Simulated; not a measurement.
InSiH₄: single-point calculation

InSiH₄, multiplicity 2, computed with UKS PBE-D4/def2-TZVPP.

The geometry comes from this level: PBE0-D4/def2-TZVP.

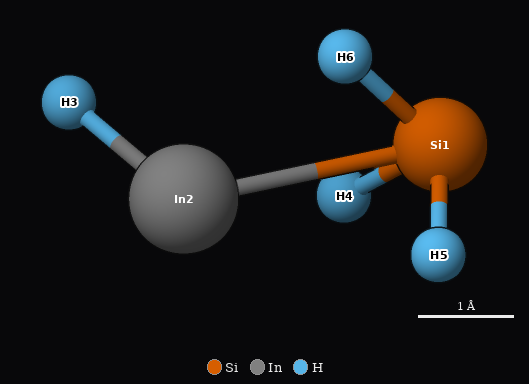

Figure 1. The structure (ball-and-stick view, seen at a tilt; atoms are numbered from 1 in the order of the input). Sticks mark near contacts.

**Input**
```yaml
crystal:
  periodic: [false, false, false]
  atoms:
    - {symbol: Si, position_ang: [-0.469310, -0.031909, -0.313134]}
    - {symbol: In, position_ang: [1.783117, -0.145621, 1.353813]}
    - {symbol: H, position_ang: [1.497179, -0.552157, 3.071881]}
    - {symbol: H, position_ang: [0.077630, -1.298405, 0.381340]}
    - {symbol: H, position_ang: [0.723277, 0.290072, -1.184911]}
    - {symbol: H, position_ang: [-0.168110, 0.920654, 0.864737]}
basis:
  gaussian: {orbitals: def2-TZVPP}
magnetization: {spin_polarized: true, initial_magnetization: 1}
hamiltonian: {xc: pbe, dispersion: d4}
```

Hardware: 2 threads of AMD EPYC 7571, 11 GiB of memory available, shared host.

Run as:
```bash
dft run in.yaml --threads 2 --pin off --events-out ev --progress --plain --max-ram 4352MiB
```

**The program's output**
```
Functional definition: PBE
  name "PBE"
  cite "Perdew, Burke & Ernzerhof, Phys. Rev. Lett. 77, 3865 (1996) doi:10.1103/PhysRevLett.77.3865"
  parent pbe
  parameter kappa = 0.804
  parameter beta = 0.06672455060314922
  exchange = pbe_x(kappa = kappa, mu = beta*pi^2/3)
  correlation = pbe_c(beta = beta)
912 factors; their error is unknown
mean field evaluation 1: about -13108.2900 eV, gradient 1.8e1 eV
mean field evaluation 2: about -13105.6343 eV, gradient 2.7e1 eV
mean field evaluation 4: about -13110.6522 eV, gradient 3.3e0 eV
mean field evaluation 8: about -13110.7537 eV, gradient 7.8e-2 eV
mean field evaluation 16: about -13110.7342 eV, gradient 1.7e-4 eV
mean field -13110.73417285 eV, -481.8105940776 hartree, gradient 2.5e-5 eV, S^2 0.754492; 0 other end points of the search recorded, 0 dependent functions left out
reference -13110.73422582 eV, -481.8105960241 hartree; 20, 19 occupied and 128, 129 virtual orbitals, 912 factors
Total energy: -13110.84829039 eV, -481.8147878199 hartree
```

**Results in brief**

```tsv
quantity	value
outcome	converged
total energy	−13110.8483 eV
mean-field energy	−13110.7342 eV
dispersion energy	−0.1141 eV
⟨S²⟩	0.754
SCF solution under orbital rotations	stable
wall time	7 s (CPU time 13 s)
peak memory	0.2 GiB
```
